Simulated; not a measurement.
# Slabs cut along (100) from MgO: ionisation potential against thickness (PBEsol, PAW set soft_1)

How thick must slabs cut along (100) from MgO be for steady band edges?

All values are computed: unnamed code, PBEsol, plane waves, PAW set soft_1, scalar-relativistic unless marked; slabs or sheets with vacuum, the vacuum level from the planar mean of the electrostatic potential. 1×1 cells on a fixed bulk lattice, relaxed; L is the slab's thickness including one mean plane spacing.

| L (Å) | atoms | ionisation potential (eV) | affinity (eV) | gap (eV) |
| --- | --- | --- | --- | --- |
| 8.4 | 8 | 5.28 | 1.64 | 3.64 |
| 12.6 | ? | ? | ? | ? |
| 16.8 | 16 | 5.25 | 1.51 | 3.74 |
| 21 | 20 | 5.25 | 1.50 | 3.75 |

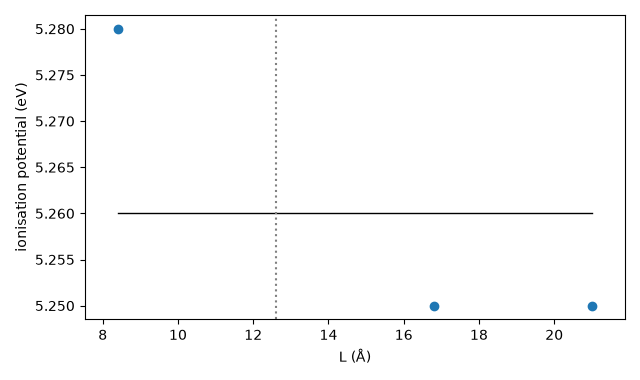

The shown rows (points), the fit (line) and the place of the withheld row (dotted).

**Fit.** The shown values lie within 0.02 eV of their mean, 5.26 eV, drifting one way as the slab thickens. The mean serves as the estimate. The gap goes from 3.64 to 3.75 eV, so it doesn't close as confined bulk bands would. In the thickest slab the lowest empty level (45 % in the top region, 1 % in the middle) keeps to the faces, so a surface state forms that edge.

**The withheld row.** The prediction is the mean = 5.26 eV. The run gave atoms 12, ionisation potential 5.25 eV, affinity 1.55 eV, gap 3.70 eV. The miss in ionisation potential is -0.01 eV, within the scatter of the fitted rows.

Kohn–Sham gaps are too small, so the affinities are too large and the ionisation potentials usually too small; differences between like compounds are more trustworthy than the values.

Wall times in the study that this comes from, which may hold more runs than are used here (PBEsol, MgO, cutoff 420 eV), on shared hosts:

| run | atoms | k-mesh | hardware | wall time |
| --- | --- | --- | --- | --- |
| relaxation of atoms | 8 | 10×10×1 | 4 threads of Arm Neoverse V1 | 7.1 s |
| SCF, states at listed k-points and DOS | 8 | 12×12×1 | 4 threads of Arm Neoverse V1 | 7.8 s |
| relaxation of atoms | 12 | 10×10×1 | 4 threads of Arm Neoverse V1 | 14 s |
| SCF, states at listed k-points and DOS | 12 | 12×12×1 | 4 threads of Arm Neoverse V1 | 14 s |
| relaxation of atoms | 16 | 10×10×1 | 4 threads of Arm Neoverse V1 | 26 s |
| SCF, states at listed k-points and DOS | 16 | 12×12×1 | 4 threads of Arm Neoverse V1 | 31 s |
| relaxation of atoms | 20 | 10×10×1 | 4 threads of Intel Xeon 6975P-C (Granite Rapids) | 23 s |
| SCF, states at listed k-points and DOS | 20 | 12×12×1 | 4 threads of Intel Xeon 6975P-C (Granite Rapids) | 24 s |
